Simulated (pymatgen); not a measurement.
# Powder pattern of CuSe₂O₅

CuSe₂O₅, monoclinic, space group C2/c (No. 15), a = 12.387 Å, b = 4.870 Å, c = 7.992 Å and β = 112.0°. The X-ray powder pattern was calculated from the crystal structure from 2° to 40° for Cu Kα₁ radiation (1.5406 Å) (kinematic theory, neutral, spherical atoms, B factors of 0.5 to 0.7 Å²). Lines under 0.5 % of the strongest are left out.

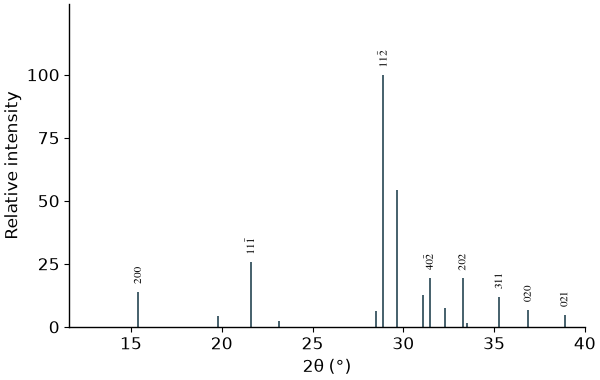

(112̄) dominates at 2θ = 28.91° (d = 3.086 Å). The next strongest, (310) at 29.65°, reaches 54 % of it. h + k is even for every line, because the cell is C-centred. The first line, (200) at 15.41°, comes from the widest-spaced planes that reflect noticeably, 5.744 Å apart.

The nine strongest lines:

| 2θ (°) | d (Å) | hkl | planes | relative intensity |
| --- | --- | --- | --- | --- |
| 15.41 | 5.744 | 200 | 2 | 14 |
| 21.60 | 4.111 | 111̄ | 4 | 26 |
| 28.91 | 3.086 | 112̄ | 4 | 100 |
| 29.65 | 3.010 | 310 | 4 | 54 |
| 31.11 | 2.872 | 400 | 2 | 13 |
| 31.45 | 2.842 | 402̄ | 2 | 19 |
| 32.31 | 2.768 | 312̄ | 4 | 8 |
| 33.28 | 2.690 | 202 | 2 | 19 |
| 35.29 | 2.541 | 311 | 4 | 12 |

Measured cost: 1.5 s on 1 thread of Arm Neoverse V1, shared host (pymatgen, X-ray powder pattern, CuSe2O5).
